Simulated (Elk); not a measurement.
## Collinear magnetic orders of GdCl3 with Elk

Wanted: the moments of GdCl3 and the energy of each order that was tried.

Program: Elk 11.2.3 (patched build). Level of theory: PBE with U = 6.00 eV on Gd f; all-electron APW+lo, Dirac cores, scalar-relativistic bands. Results are calculated unless marked as measured.

## (1) Starting point

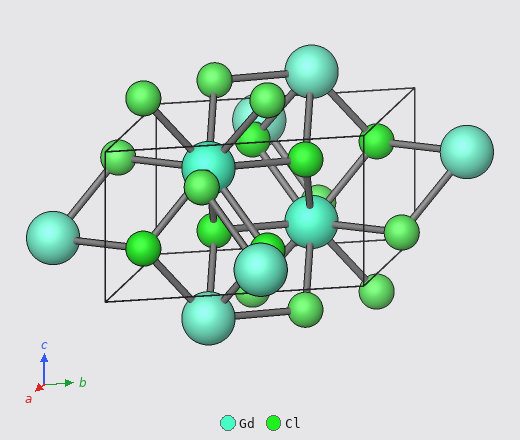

Start, viewed slightly off an axis; gadolinium teal, chlorine green. Some periodic images of atoms are drawn too.

## (2) Order 1, typed as ferro ++

The parallel start comes first: it fits the smallest cell, keeps the most symmetry and shows whether parallel moments form. A Hubbard term is added for the open shell, at a value in common use.

Moments are seeded by fields in the spheres (the last three columns under atoms), set against the wanted direction and reduced each loop.

File elk.in:

```
tasks
  0
  33
  73

xctype
  20

rgkmax
  7.0

nempty
  8

swidth
  0.001837

reducebf
  0.6

epsengy
  1e-05

maxscl
  100

lmaxi
  3

lmaxo
  10

lmaxapw
  10

spinpol
  .true.

sppath
  './'

avec
  13.91405345562 0.00000000000 0.00000000000
  -6.95702672781 12.04992376225 0.00000000000
  0.00000000000 0.00000000000 7.75732574159

atoms
  2
  'Gd.in'
  2
  0.3333333333 0.6666666667 0.2500000000   0.000000 0.000000 -0.500000
  0.6666666667 0.3333333333 0.7500000000   0.000000 0.000000 -0.500000
  'Cl.in'
  6
  0.3900000000 0.3027000000 0.2500000000   0.000000 0.000000 0.000000
  0.0873000000 0.3900000000 0.7500000000   0.000000 0.000000 0.000000
  0.6973000000 0.0873000000 0.2500000000   0.000000 0.000000 0.000000
  0.6100000000 0.6973000000 0.7500000000   0.000000 0.000000 0.000000
  0.9127000000 0.6100000000 0.2500000000   0.000000 0.000000 0.000000
  0.3027000000 0.9127000000 0.7500000000   0.000000 0.000000 0.000000

ngridk
  6 6 6

dft+u
  1 1
  1 3 0.220496 0.000000

plot3d
  0 0 0
  1 0 0
  0 1 0
  0 0 1
  37 37 21
```

Started as:

```
OMP_NUM_THREADS=16 elk
```

Numbers of over 12 decimals in the logs are rounded to 6 here.

Output:

```text
Warning(init1): few empty states an atom for a second variation :    8.000000000
 they are its basis, with spin, DFT+U, afieldc (12 by default), in Hartree-Fock and RDMFT; 30 and more for pressures

--- INFO.OUT ---
┌─────────────────────────┐
│ Elk code version 11.2.3 │
└─────────────────────────┘

All units are atomic (Hartree, Bohr, etc.)

┌─────────────────────────────────────────────────┐
│ Ground-state run starting from atomic densities │
└─────────────────────────────────────────────────┘

Lattice vectors :
   13.91405346       0.000000000       0.000000000
  -6.957026728       12.04992376       0.000000000
   0.000000000       0.000000000       7.757325742

Reciprocal lattice vectors :
  0.4515711634      0.2607147328      -0.000000000
   0.000000000      0.5214294655       0.000000000
   0.000000000      -0.000000000      0.8099679602

Unit cell volume      :    1300.618704
Brillouin zone volume :   0.1907170892

Muffin-tin inner radius fraction :   0.1000000000E-01

Nuclei treated as point charges

Species : 1 (Gd)
 parameters loaded from : Gd.in
 name : gadolinium
 nuclear charge    :   -64.00000000
 electronic charge :    64.00000000
 atomic mass :    286649.2145
 muffin-tin radius :    2.800000000
 number of radial points in muffin-tin :   1393
 inner part over the whole radius :   0.9992705866E-02
 number on inner part of muffin-tin    :    998
 approximate nuclear radius :   0.9600684756E-04
 number of mesh points to nuclear radius :    511
 atomic positions (lattice), magnetic fields (Cartesian) :
  1 :   0.33333333  0.16666667  0.25000000    0.00000000  0.00000000 -0.50000000
  2 :  -0.33333333 -0.16666667 -0.25000000    0.00000000  0.00000000 -0.50000000

Species : 2 (Cl)
 parameters loaded from : Cl.in
 name : chlorine
 nuclear charge    :   -17.00000000
 electronic charge :    17.00000000
 atomic mass :    64626.86550
 muffin-tin radius :    2.200000000
 number of radial points in muffin-tin :    793
 inner part over the whole radius :   0.9992010025E-02
 number on inner part of muffin-tin    :    555
 approximate nuclear radius :   0.6305718926E-04
 number of mesh points to nuclear radius :    253
 atomic positions (lattice), magnetic fields (Cartesian) :
  1 :   0.39000000 -0.19730000  0.25000000    0.00000000  0.00000000  0.00000000
  2 :   0.08730000 -0.11000000 -0.25000000    0.00000000  0.00000000  0.00000000
  3 :  -0.30270000 -0.41270000  0.25000000    0.00000000  0.00000000  0.00000000
  4 :  -0.39000000  0.19730000 -0.25000000    0.00000000  0.00000000  0.00000000
  5 :  -0.08730000  0.11000000  0.25000000    0.00000000  0.00000000  0.00000000
  6 :   0.30270000  0.41270000 -0.25000000    0.00000000  0.00000000  0.00000000

Total number of atoms per unit cell :    8
Total muffin-tin volume :    451.5180738
 ratio of muffin-tin to unit cell volume :   0.3471563744

Spin treatment :
 spin-polarised
 global magnetic field (Cartesian) :    0.000000000       0.000000000       0.000000000
 collinear magnetisation in z-direction

Number of Bravais lattice symmetries :   24
Number of crystal symmetries         :   12
Crystal has inversion symmetry
Real symmetric eigensolver will be used

k-point grid :      6     6     6
k-point offset :    0.000000000       0.000000000       0.000000000
k-point set is reduced with full crystal symmetry group
Total number of k-points :       32

Muffin-tin radius times maximum |G+k| :    7.000000000
 using average radius
Maximum |G+k| for APW functions       :    2.978723404
Maximum (1/2)|G+k|²                   :    4.436396560
Maximum |G| for potential and density :    12.00000000
Constant for pseudocharge density :    8
 order of it for each species :   15  15
 order of it for pair densities of each species (exact exchange by exxq0 0: 19) :   14   8
Radial integration step length :    1

G-vector grid sizes :     54    54    30
Number of G-vectors :    37973

Maximum angular momentum used for
 APW functions            :   10
 outer part of muffin-tin :   10
 inner part of muffin-tin :    3

Total nuclear charge    :   -230.0000000
Total core charge       :    152.0000000
Total valence charge    :    78.00000000
Total excess charge     :    0.000000000
Total electronic charge :    230.0000000

Effective Wigner radius, rₛ :    1.105209264

Number of empty states         :     64
Total number of valence states :    208
Total number of core states    :    152

Third-order local-orbitals added for an l without core states : T
Total number of local-orbitals :     98

Exchange-correlation functional :     20     0     0
 Perdew-Burke-Ernzerhof, Phys. Rev. Lett. 77, 3865 (1996)
 gradient requirement :    1
 generalised gradient approximation (GGA)

DFT+U calculation
 fully localised limit (FLL)
 see Phys. Rev. B 52, R5467 (1995)
 species : 1 (Gd), l = 3, U =   0.22049600, J =   0.00000000

Smearing type :    3
 Fermi-Dirac
Smearing width :   0.1837000000E-02
Effective electronic temperature (K) :    580.0787206

Mixing type :    3
 Broyden mixing, J. Phys. A: Math. Gen. 17, L317 (1984)

Kohn-Sham potential initialised from atomic data

┌──────────────────────────────┐
│ Self-consistent loop started │
└──────────────────────────────┘

┌─────────────────┐
│ Loop number : 1 │
└─────────────────┘

Energies :
 Fermi                       :    -0.20399454793400E-01
 sum of occupied eigenvalues :     -15498.058771980
 electron kinetic            :      27384.219060447
 core electron kinetic       :      26848.529181004
 Coulomb                     :     -52046.677900283
 Coulomb potential           :     -41990.464502318
 nuclear-nuclear             :     -1956.4565175052
 electron-nuclear            :     -58226.133630931
 Hartree                     :      8135.9122481534
 Madelung                    :     -31051.445649124
 xc potential                :     -890.66330325964
 xc effective B-field        :     -1.342041
 external B-field            :      0.000000
 exchange                    :     -658.78047281862
 correlation                 :     -11.318707115152
 DFT+U                       :      1.535286
 electron entropic           :    -0.44334234005327E-11
 total energy                :     -25331.022733695
 (external B-field energy excluded from total)

Density of states at Fermi energy :   0.5401413935E-07
 (states/Hartree/unit cell)

Estimated indirect band gap :   0.9333690498E-01
 from k-point 4 to k-point 25
Estimated direct band gap   :   0.9598946537E-01
 at k-point 4

Charges :
 core                        :    152.0000000
 valence                     :    78.00000000
 interstitial                :    12.02848705
 muffin-tins (core leakage)
  species : 1 (Gd)
[...]
correlation                 :     -11.316644268722
 DFT+U                       :      1.538787
 electron entropic           :    -0.43954514739465E-11
 total energy                :     -25315.794806895
 (external B-field energy excluded from total)

Density of states at Fermi energy :   0.5374363312E-07
 (states/Hartree/unit cell)

Estimated indirect band gap :   0.1680117645
 from k-point 4 to k-point 1
Estimated direct band gap   :   0.1696761826
 at k-point 1

Charges :
 core                        :    152.0000000
 valence                     :    78.00000000
 interstitial                :    12.03223803
 muffin-tins (core leakage)
  species : 1 (Gd)
   atom 1                    :    61.65589601     (  0.9772162322E-05)
   atom 2                    :    61.65589601     (  0.9772162322E-05)
  species : 2 (Cl)
   atom 1                    :    15.77599499     (  0.1492721830E-04)
   atom 2                    :    15.77599499     (  0.1492721830E-04)
   atom 3                    :    15.77599499     (  0.1492721830E-04)
   atom 4                    :    15.77599499     (  0.1492721830E-04)
   atom 5                    :    15.77599499     (  0.1492721830E-04)
   atom 6                    :    15.77599499     (  0.1492721830E-04)
 total in muffin-tins        :    217.9677620
 total calculated charge     :    229.9998798
 total charge                :    230.0000000
 error                       :   0.1202290875E-03

Moments :
 interstitial                :   0.9843181505E-01
 muffin-tins
  species : 1 (Gd)
   atom 1                    :    7.011338142
   atom 2                    :    7.011338142
  species : 2 (Cl)
   atom 1                    :  -0.2018466803E-01
   atom 2                    :  -0.2018466803E-01
   atom 3                    :  -0.2018466803E-01
   atom 4                    :  -0.2018466803E-01
   atom 5                    :  -0.2018466803E-01
   atom 6                    :  -0.2018466803E-01
 total in muffin-tins        :    13.90156828
 total moment                :    14.00000009

RMS change in Kohn-Sham potential (target) :    2.084590692     (  0.1000000000E-05)
Absolute change in total energy (target)   :    15.22792680     (  0.1000000000E-04)

[... loops 3 to 21 left out ...]

┌──────────────────┐
│ Loop number : 22 │
└──────────────────┘

Energies :
 Fermi                       :     0.116447
 sum of occupied eigenvalues :     -15474.482515241
 electron kinetic            :      27384.651223067
 core electron kinetic       :      26847.814511961
 Coulomb                     :     -52046.865330165
 Coulomb potential           :     -41985.615155121
 nuclear-nuclear             :     -1956.4565175052
 electron-nuclear            :     -58230.948108153
 Hartree                     :      8140.5392954926
 Madelung                    :     -31054.057752605
 xc potential                :     -872.14983614018
 xc effective B-field        :     -1.368747
 external B-field            :      0.000000
 exchange                    :     -658.74962983590
 correlation                 :     -11.320094627547
 DFT+U                       :      1.541990
 electron entropic           :    -0.43937001911995E-11
 total energy                :     -25330.741841669
 (external B-field energy excluded from total)

Density of states at Fermi energy :   0.5371476307E-07
 (states/Hartree/unit cell)

Estimated indirect band gap :   0.1486143855
 from k-point 4 to k-point 1
Estimated direct band gap   :   0.1497361051
 at k-point 1

Charges :
 core                        :    152.0000000
 valence                     :    78.00000000
 interstitial                :    12.11848745
 muffin-tins (core leakage)
  species : 1 (Gd)
   atom 1                    :    61.82527922     (  0.9521325509E-05)
   atom 2                    :    61.82527922     (  0.9521325509E-05)
  species : 2 (Cl)
   atom 1                    :    15.70515902     (  0.1517689685E-04)
   atom 2                    :    15.70515902     (  0.1517689685E-04)
   atom 3                    :    15.70515902     (  0.1517689685E-04)
   atom 4                    :    15.70515902     (  0.1517689685E-04)
   atom 5                    :    15.70515902     (  0.1517689685E-04)
   atom 6                    :    15.70515902     (  0.1517689685E-04)
 total in muffin-tins        :    217.8815125
 total calculated charge     :    229.9998785
 total charge                :    230.0000000
 error                       :   0.1215234628E-03

Moments :
 interstitial                :   0.9602490097E-01
 muffin-tins
  species : 1 (Gd)
   atom 1                    :    7.033907806
   atom 2                    :    7.033907806
  species : 2 (Cl)
   atom 1                    :  -0.2730673338E-01
   atom 2                    :  -0.2730673338E-01
   atom 3                    :  -0.2730673338E-01
   atom 4                    :  -0.2730673338E-01
   atom 5                    :  -0.2730673338E-01
   atom 6                    :  -0.2730673338E-01
 total in muffin-tins        :    13.90397521
 total moment                :    14.00000011

RMS change in Kohn-Sham potential (target) :   0.1934635440E-07 (  0.1000000000E-05)
Absolute change in total energy (target)   :   0.2237393346E-05 (  0.1000000000E-04)

Convergence targets achieved

┌──────────────────┐
│ Loop number : 23 │
└──────────────────┘

Energies :
 Fermi                       :     0.116447
 sum of occupied eigenvalues :     -15474.482514119
 electron kinetic            :      27384.651224940
 core electron kinetic       :      26847.814512773
 Coulomb                     :     -52046.865330097
 Coulomb potential           :     -41985.615155150
 nuclear-nuclear             :     -1956.4565175052
 electron-nuclear            :     -58230.948107997
 Hartree                     :      8140.5392954053
 Madelung                    :     -31054.057752521
 xc potential                :     -872.14983694624
 xc effective B-field        :     -1.368747
 external B-field            :      0.000000
 exchange                    :     -658.74962982175
 correlation                 :     -11.320094627932
 DFT+U                       :      1.541990
 electron entropic           :    -0.43937359785070E-11
 total energy                :     -25330.741839714
 (external B-field energy excluded from total)

Density of states at Fermi energy :   0.5371520713E-07
 (states/Hartree/unit cell)

Estimated indirect band gap :   0.1486144157
 from k-point 4 to k-point 1
Estimated direct band gap   :   0.1497361361
 at k-point 1

Charges :
 core                        :    152.0000000
 valence                     :    78.00000000
 interstitial                :    12.11848746
 muffin-tins (core leakage)
  species : 1 (Gd)
   atom 1                    :    61.82527922     (  0.9521326817E-05)
   atom 2                    :    61.82527922     (  0.9521326817E-05)
  species : 2 (Cl)
   atom 1                    :    15.70515902     (  0.1517689574E-04)
   atom 2                    :    15.70515902     (  0.1517689574E-04)
   atom 3                    :    15.70515902     (  0.1517689574E-04)
   atom 4                    :    15.70515902     (  0.1517689574E-04)
   atom 5                    :    15.70515902     (  0.1517689574E-04)
   atom 6                    :    15.70515902     (  0.1517689574E-04)
 total in muffin-tins        :    217.8815125
 total calculated charge     :    229.9998785
 total charge                :    230.0000000
 error                       :   0.1215234591E-03

Moments :
 interstitial                :   0.9602527361E-01
 muffin-tins
  species : 1 (Gd)
   atom 1                    :    7.033907803
   atom 2                    :    7.033907803
  species : 2 (Cl)
   atom 1                    :  -0.2730679427E-01
   atom 2                    :  -0.2730679427E-01
   atom 3                    :  -0.2730679427E-01
   atom 4                    :  -0.2730679427E-01
   atom 5                    :  -0.2730679427E-01
   atom 6                    :  -0.2730679427E-01
 total in muffin-tins        :    13.90397484
 total moment                :    14.00000011

┌──────────────────────────────┐
│ Self-consistent loop stopped │
└──────────────────────────────┘

Wrote STATE.OUT
```

Elapsed: 7.5 min, on 16 threads of Arm Neoverse V2, shared host; peak memory 3.5 GiB.

Spin moment in the muffin-tin sphere by atom:

| atom | spin moment in the muffin-tin sphere (μB) |
| --- | --- |
| Gd1 | 7.03 |
| Gd2 | 7.03 |
| Cl3 | -0.03 |
| Cl4 | -0.03 |
| Cl5 | -0.03 |
| Cl6 | -0.03 |
| Cl7 | -0.03 |
| Cl8 | -0.03 |

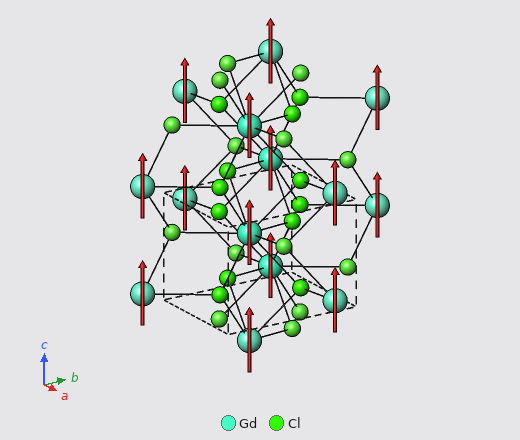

Spin moment in the muffin-tin sphere as arrows, the longest 7.03 μB. Up and down stand for the sign. Arrows give size and sign along the axis of quantisation, drawn up and down the page. 1×1×2 cells are drawn. Some periodic images of atoms are drawn too.

Read from the output:

| Property | Result |
| --- | --- |
| density of states at the Fermi level | 1.97e-9 states/eV/cell |
| moment between the spheres | 0.09602 μB |
| magnetization | 14 μB |
| final state | ferromagnetic |

After 23 cycles the largest moment stands at 7.03 μB.

(Continued in part 2 of 2.)

[Logs and program files are shortened in this print: banners, set-up blocks, solver, clock and traceback lines can be left out without a mark of their own.]

[Logs are printed without paths, hosts, clocks, repeated set-up lines and the standing remarks that a program may print on its own settings, such as how far it seeks lower states.]

[Hosts, paths, dates, database ids (printed as entryN), source tags and the programs' standing remarks are cut or masked in the printed files.]

[Where a cell is said to come from a database of computed structures, the database is the Materials Project.]
